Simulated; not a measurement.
## Geometry relaxation of MgO (part 1 of 2)

MgO (2 atoms in the cell), computed with DFT PBE, scalar-relativistic, plane waves, PAW, no spin polarisation.

The structure derives from an entry of the Crystallography Open Database. It belongs to a series of runs on one base structure; here: relaxed at 2 GPa. Figures and captions count atoms from 1; the log counts them from 0 in places.

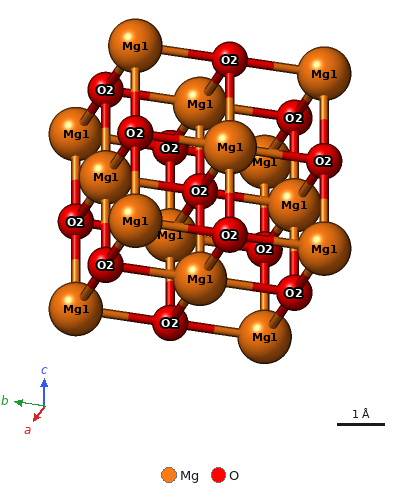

The structure as given in the input (ball-and-stick view of the cell 4 times as large as that of the calculation, set on its symmetry axes, seen at an oblique angle; atoms are numbered from 1 in the order of the input).

**Key numbers**

```csv
quantity,value
outcome,converged
space group (tolerance 0.01 Å),Fm-3m (225)
electrons treated,16
free energy,−2494.1373 eV
Fermi energy,7.932 eV
gap on the k-point mesh,4.58 eV
pressure,2.00 GPa
final volume,18.99 Å³
largest force (length of the vector) at the end,under 0.001 eV/Å
final cell,"a = 2.995 Å, b = 2.995 Å, c = 2.995 Å, α = 60.00°, β = 60.00°, γ = 60.00°"
hardware,"1 thread of Arm Neoverse V1, 112 GiB of memory available, shared host"
wall time,6.4 s
peak memory,0.27 GiB
```

**The input**
```yaml
crystal:
  lattice:
    - [0.0, 2.1269229054, 2.1269229054]
    - [2.1269229054, 0.0, 2.1269229054]
    - [2.1269229054, 2.1269229054, 0.0]
  atoms:
    - { symbol: Mg, position: [0.0, 0.0, 0.0] }
    - { symbol: O, position: [0.5, 0.5, 0.5] }
basis:
  ecutwfc: 420
kpoints:
  mp_grid: { grid: [10, 10, 10] }
hamiltonian:
  xc: pbe
scf:
  occupations: { method: fixed }
output:
  forces: true
  stress: true
  eigenvalues: true
  write_density: true
  write_potential: true
  elf: true
  volumetric_format: npy
relax:
  adjacent_minimum: "off"
  f_tol: 0.001
  max_steps: 60
  cell: { stress_tol: 0.02, p_target: 2.0 }
```

Command:
```bash
dft run input.yaml --threads 1 --pin off --max-ram 3072MiB --backend cpu --events-out ev --progress --plain --runs-dir out
```

**What the program printed**
```
Engine: dft, aarch64-unknown-linux-gnu
Pseudopotentials: kind: paw
Pseudopotential: Mg, paw, valence charge 10, recommended cutoff 420 eV (normal), Mg.paw
Pseudopotential: O, paw, valence charge 6, recommended cutoff 420 eV (normal), O.paw
Functional definition: PBE
  parameter kappa = 0.804
  parameter beta = 0.06672455060314922
  exchange = pbe_x(kappa = kappa, mu = beta*pi^2/3)
  correlation = pbe_c(beta = beta)
Crystal: 2 atoms, lattice volume = 19.244 Å³
Basis set: ecut = 420 eV, 339 PW (Γ), exchange–correlation on 48×48×48 points (8 copies of the dense FFT grid, shifted against one another)
Bands: 12, of which v1, the nominal top of the filled ones, is band 8 counted from 1 (7 counted from 0)
Symmetry: 48 space group operations
Space group: Fm-3m (ITA 225), of the structure as read, at distance tolerance 2.7e-5 Å
k-points: 47 of 1000
Non-local potential: Mg, projectors of the file, l = 0: 3, l = 1: 2, l = 2: 1
Non-local potential: O, projectors of the file, l = 0: 2, l = 1: 2, l = 2: 1
PAW form: soft (Blöchl's): semilocal exchange-correlation on the pseudo side does not see the compensation charge
PAW one-centre angular grid: Mg, 110 points (default); XC on 64 Gauss nodes
PAW one-centre angular grid: O, 110 points (default); XC on 64 Gauss nodes
Initial density: superposition of atomic densities (neutral atoms: chi_scale 0, normalization atom), corrected by the library's trained network
Initial wavefunctions: pseudopotential atomic-orbital guess
Functional: x = pbe(κ = 0.804, μ = 0.2195149727645171), c = pbe(β = 0.06672455060314922)
SCF iter   1: F=—  HF=-2494.138993 eV  |F-HF|=—  |Δ(HF+E_count)|=         —  Δρ=6.11e-4  dr2=2.33e-5  ethr=1.77e-3  ⟨swp⟩=4.6  Hψ=2938  notcnv=0  defer=76
preconditioner: auto → none  [insulator: Δε(μ)=4.461 eV  Ē_g=18.203 eV  n_scr=8 (ndim 8)  ℏωp=23.9 eV  f_vac=0.000  ε∞_Penn≈2.7]
SCF iter   2: F=—  HF=-2494.138921 eV  |F-HF|=—  |Δ(HF+E_count)|=   7.15e-5  Δρ=4.71e-4  dr2=2.43e-5  ethr=1.45e-7  ⟨swp⟩=2.5  Hψ=1443  notcnv=0  defer=92
SCF iter   3: F=—  HF=-2494.138927 eV  |F-HF|=—  |Δ(HF+E_count)|=   5.91e-6  Δρ=2.27e-4  dr2=1.95e-6  ethr=1.45e-7  ⟨swp⟩=2.0  Hψ=668  notcnv=0  defer=91
SCF iter   4: F=—  HF=-2494.138956 eV  |F-HF|=—  |Δ(HF+E_count)|=   2.89e-5  Δρ=8.46e-5  dr2=8.96e-7  ethr=1.22e-8  ⟨swp⟩=2.5  Hψ=851  notcnv=0  defer=92
SCF iter   5: F=—  HF=-2494.138956 eV  |F-HF|=—  |Δ(HF+E_count)|=   6.08e-8  Δρ=4.50e-5  dr2=2.81e-7  ethr=5.60e-9  ⟨swp⟩=1.0  Hψ=564  notcnv=0  defer=92
SCF iter   6: F=-2494.138956 eV  HF=-2494.138956 eV  |F-HF|=1.70e-8  |Δ(HF+E_count)|=   7.02e-8  Δρ=1.19e-5  dr2=2.00e-8  ethr=6.25e-10  ⟨swp⟩=10.9  Hψ=3614  notcnv=0
SCF 1 converged in 6 iterations: F = -2494.138956 eV  dr2 = 2.00e-8
  greatest PAW one-centre occupation: 1.000 electrons in one spin orbital (limit 2), on the Mg atom at site 0 (counted from 0), in its partial waves of l = 0
relax step   1: F+E_penalty+E_count = -2494.13895603 eV  Δ(F+E_penalty+E_count) = +0.000e0 eV  max|allowed force component| = 7.310e-29 eV/Å  Δτ_max = 0.0000 Å  P = -0.003 GPa  Ω = 19.244 Å³  (6 SCF iters, dr2 threshold 1.00e-7 eV, accepted)
Crystal: 2 atoms, lattice volume = 19.132 Å³
Initial density: handed on by an earlier stage of this run
Initial wavefunctions: those handed on with the density
iter 1 solved again at ethr=3.40e-7 eV; its pass at ethr=3.10e-3 eV (dr2=5.44e-5 eV) is discarded
SCF iter   1: F=—  HF=-2494.139087 eV  |F-HF|=—  |Δ(HF+E_count)|=         —  Δρ=5.90e-4  dr2=5.20e-5  ethr=3.40e-7  ⟨swp⟩=2.4  Hψ=3312  notcnv=0
preconditioner: auto → none  [insulator: Δε(μ)=4.517 eV  Ē_g=18.270 eV  n_scr=8 (ndim 8)  ℏωp=24.0 eV  f_vac=0.000  ε∞_Penn≈2.7]
SCF iter   2: F=—  HF=-2494.139062 eV  |F-HF|=—  |Δ(HF+E_count)|=   2.46e-5  Δρ=2.70e-4  dr2=8.71e-6  ethr=3.25e-7  ⟨swp⟩=2.0  Hψ=788  notcnv=0  defer=14
SCF iter   3: F=—  HF=-2494.139060 eV  |F-HF|=—  |Δ(HF+E_count)|=   2.27e-6  Δρ=9.55e-5  dr2=1.15e-6  ethr=5.44e-8  ⟨swp⟩=2.0  Hψ=693  notcnv=0  defer=4
SCF iter   4: F=-2494.139060 eV  HF=-2494.139060 eV  |F-HF|=2.34e-8  |Δ(HF+E_count)|=   1.64e-7  Δρ=2.72e-5  dr2=9.45e-8  ethr=1.25e-9  ⟨swp⟩=9.9  Hψ=4173  notcnv=0
SCF 2 converged in 4 iterations: F = -2494.139060 eV  dr2 = 9.45e-8
relax step   2: F+E_penalty+E_count = -2494.13906033 eV  Δ(F+E_penalty+E_count) = -1.043e-4 eV  max|allowed force component| = 5.417e-29 eV/Å  Δτ_max = 0.0000 Å  P = +0.919 GPa  Ω = 19.132 Å³  energy of the carried Pulay correction = +4.238e-4 eV  (4 SCF iters, dr2 threshold 2.00e-7 eV, accepted)
Crystal: 2 atoms, lattice volume = 19.002 Å³
iter 1 solved again at ethr=4.78e-7 eV; its pass at ethr=3.10e-3 eV (dr2=7.65e-5 eV) is discarded
SCF iter   1: F=—  HF=-2494.138398 eV  |F-HF|=—  |Δ(HF+E_count)|=         —  Δρ=7.00e-4  dr2=7.36e-5  ethr=4.78e-7  ⟨swp⟩=2.5  Hψ=3335  notcnv=0  defer=5
preconditioner: auto → none  [insulator: Δε(μ)=4.582 eV  Ē_g=18.348 eV  n_scr=8 (ndim 8)  ℏωp=24.1 eV  f_vac=0.000  ε∞_Penn≈2.7]
SCF iter   2: F=—  HF=-2494.138369 eV  |F-HF|=—  |Δ(HF+E_count)|=   2.90e-5  Δρ=3.24e-4  dr2=1.20e-5  ethr=4.60e-7  ⟨swp⟩=2.0  Hψ=807  notcnv=0  defer=32
SCF iter   3: F=—  HF=-2494.138366 eV  |F-HF|=—  |Δ(HF+E_count)|=   2.94e-6  Δρ=1.20e-4  dr2=1.79e-6  ethr=7.52e-8  ⟨swp⟩=2.0  Hψ=694  notcnv=0  defer=15
SCF iter   4: F=-2494.138367 eV  HF=-2494.138367 eV  |F-HF|=3.25e-8  |Δ(HF+E_count)|=   3.02e-7  Δρ=3.64e-5  dr2=1.74e-7  ethr=1.25e-9  ⟨swp⟩=8.9  Hψ=4179  notcnv=0
SCF 3 converged in 4 iterations: F = -2494.138367 eV  dr2 = 1.74e-7
relax step   3: F+E_penalty+E_count = -2494.13836673 eV  Δ(F+E_penalty+E_count) = +6.936e-4 eV  max|allowed force component| = 3.944e-30 eV/Å  Δτ_max = 0.0000 Å  P = +2.018 GPa  Ω = 19.002 Å³  energy of the carried Pulay correction = +9.178e-4 eV  (4 SCF iters, dr2 threshold 2.00e-7 eV, accepted)
Initial wavefunctions: pseudopotential atomic-orbital guess (no wavefunctions were taken with the density)
iter 1 solved again at ethr=3.80e-8 eV; its pass at ethr=3.10e-3 eV (dr2=6.08e-6 eV) is discarded
SCF iter   1: F=—  HF=-2494.137421 eV  |F-HF|=—  |Δ(HF+E_count)|=         —  Δρ=1.14e-4  dr2=4.60e-7  ethr=3.80e-8  ⟨swp⟩=2.9  Hψ=4410  notcnv=0  defer=89
preconditioner: auto → none  [insulator: Δε(μ)=4.579 eV  Ē_g=18.346 eV  n_scr=8 (ndim 8)  ℏωp=24.1 eV  f_vac=0.000  ε∞_Penn≈2.7]
SCF iter   2: F=—  HF=-2494.137408 eV  |F-HF|=—  |Δ(HF+E_count)|=   1.31e-5  Δρ=5.37e-5  dr2=1.48e-7  ethr=2.88e-9  ⟨swp⟩=2.0  Hψ=720  notcnv=0  defer=62
SCF iter   3: F=—  HF=-2494.137408 eV  |F-HF|=—  |Δ(HF+E_count)|=   1.95e-7  Δρ=2.72e-5  dr2=8.35e-8  ethr=9.24e-10  ⟨swp⟩=2.0  Hψ=752  notcnv=0  defer=62
SCF iter   4: F=—  HF=-2494.137408 eV  |F-HF|=—  |Δ(HF+E_count)|=   1.88e-8  Δρ=1.90e-6  dr2=2.29e-10  ethr=5.22e-10  ⟨swp⟩=2.0  Hψ=730  notcnv=0  defer=62
SCF iter   5: F=—  HF=-2494.137408 eV  |F-HF|=—  |Δ(HF+E_count)|=  5.31e-10  Δρ=4.10e-7  dr2=1.61e-11  ethr=1.43e-12  ⟨swp⟩=2.0  Hψ=899  notcnv=0  defer=62
SCF iter   6: F=-2494.137408 eV  HF=-2494.137408 eV  |F-HF|=9.09e-13  |Δ(HF+E_count)|=  2.46e-11  Δρ=6.58e-8  dr2=2.98e-13  ethr=1.00e-12  ⟨swp⟩=7.1  Hψ=2776  notcnv=0
SCF 4 converged in 6 iterations: F = -2494.137408 eV  dr2 = 2.98e-13
relax step   4: F+E_penalty+E_count = -2494.13740802 eV  Δ(F+E_penalty+E_count) = +9.587e-4 eV  max|allowed force component| = 7.560e-30 eV/Å  Δτ_max = 0.0000 Å  P = +1.925 GPa  Ω = 19.002 Å³  stress off target by 7.47e-2 GPa  SCF on the basis re-selected at this cell (its energy is not comparable with the rows above)  (6 SCF iters)
basis re-selected at this cell: Δ(F+E_penalty+E_count) = +9.587e-4 eV, ΔP = -0.093 GPa vs the last step (what re-selecting the basis moved, of the pressure what is left beyond the Pulay correction that the steps carried, after the strain that the cell walked since its last selection, with what the two solves' SCF thresholds leave and, on support functions, any second-order correction that the steps lacked; it is no measure of the basis error at this ecutwfc). This SCF's stress stands 7.47e-2 GPa from its target on what of the cell is left free (relax.cell.stress_tol is 2.00e-2 GPa) and its largest allowed force component is 7.56e-30 eV/Å (relax.f_tol is 1.00e-3 eV/Å): not within both, so this SCF does not close the relaxation
Crystal: 2 atoms, lattice volume = 18.993 Å³
iter 1 solved again at ethr=2.26e-9 eV; its pass at ethr=3.10e-3 eV (dr2=3.62e-7 eV) is discarded
SCF iter   1: F=—  HF=-2494.137346 eV  |F-HF|=—  |Δ(HF+E_count)|=         —  Δρ=4.81e-5  dr2=3.43e-7  ethr=2.26e-9  ⟨swp⟩=2.5  Hψ=3324  notcnv=0
preconditioner: auto → none  [insulator: Δε(μ)=4.584 eV  Ē_g=18.351 eV  n_scr=8 (ndim 8)  ℏωp=24.1 eV  f_vac=0.000  ε∞_Penn≈2.7]
SCF iter   2: F=—  HF=-2494.137334 eV  |F-HF|=—  |Δ(HF+E_count)|=   1.23e-5  Δρ=2.31e-5  dr2=6.48e-8  ethr=2.14e-9  ⟨swp⟩=2.0  Hψ=752  notcnv=0
SCF iter   3: F=-2494.137334 eV  HF=-2494.137334 eV  |F-HF|=1.05e-11  |Δ(HF+E_count)|=   1.80e-8  Δρ=7.54e-6  dr2=7.04e-9  ethr=8.72e-11  ⟨swp⟩=7.9  Hψ=3440  notcnv=0
SCF 5 converged in 3 iterations: F = -2494.137334 eV  dr2 = 7.04e-9
relax step   5: F+E_penalty+E_count = -2494.13733421 eV  Δ(F+E_penalty+E_count) = +7.381e-5 eV  max|allowed force component| = 6.048e-30 eV/Å  Δτ_max = 0.0000 Å  P = +1.999 GPa  Ω = 18.993 Å³  energy of the carried Pulay correction = +3.342e-5 eV  (3 SCF iters, dr2 threshold 1.40e-8 eV, accepted)
iter 1 solved again at ethr=3.89e-8 eV; its pass at ethr=3.10e-3 eV (dr2=6.23e-6 eV) is discarded
SCF iter   1: F=—  HF=-2494.137347 eV  |F-HF|=—  |Δ(HF+E_count)|=         —  Δρ=8.49e-6  dr2=9.07e-9  ethr=3.89e-8  ⟨swp⟩=2.8  Hψ=4406  notcnv=0  defer=88
SCF iter   2: F=—  HF=-2494.137334 eV  |F-HF|=—  |Δ(HF+E_count)|=   1.25e-5  Δρ=5.85e-6  dr2=3.55e-9  ethr=5.67e-11  ⟨swp⟩=2.2  Hψ=948  notcnv=0  defer=62
SCF iter   3: F=—  HF=-2494.137334 eV  |F-HF|=—  |Δ(HF+E_count)|=  1.96e-10  Δρ=2.67e-6  dr2=1.05e-9  ethr=2.22e-11  ⟨swp⟩=2.0  Hψ=717  notcnv=0  defer=62
SCF iter   4: F=—  HF=-2494.137334 eV  |F-HF|=—  |Δ(HF+E_count)|=  2.06e-10  Δρ=8.02e-7  dr2=1.12e-10  ethr=6.55e-12  ⟨swp⟩=2.0  Hψ=750  notcnv=0  defer=62
SCF iter   5: F=-2494.137334 eV  HF=-2494.137334 eV  |F-HF|=0.00e0  |Δ(HF+E_count)|=  4.59e-11  Δρ=7.27e-8  dr2=6.09e-13  ethr=1.00e-12  ⟨swp⟩=6.2  Hψ=3266  notcnv=0
SCF 6 converged in 5 iterations: F = -2494.137334 eV  dr2 = 6.09e-13
relax step   6: F+E_penalty+E_count = -2494.13733421 eV  Δ(F+E_penalty+E_count) = -1.260e-9 eV  max|allowed force component| = 3.147e-30 eV/Å  Δτ_max = 0.0000 Å  P = +1.998 GPa  Ω = 18.993 Å³  stress off target by 1.94e-3 GPa  SCF on the basis re-selected at this cell (its energy is not comparable with the rows above)  (5 SCF iters)
```

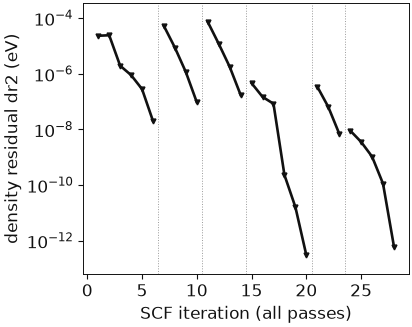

Convergence of the self-consistent field: density residual dr2 against the SCF iteration. The dotted lines part the SCF passes of the relaxation: geometry steps, rejected trials and re-solves on a re-selected basis. The 6 passes take 3 to 6 iterations each, 28 in all.
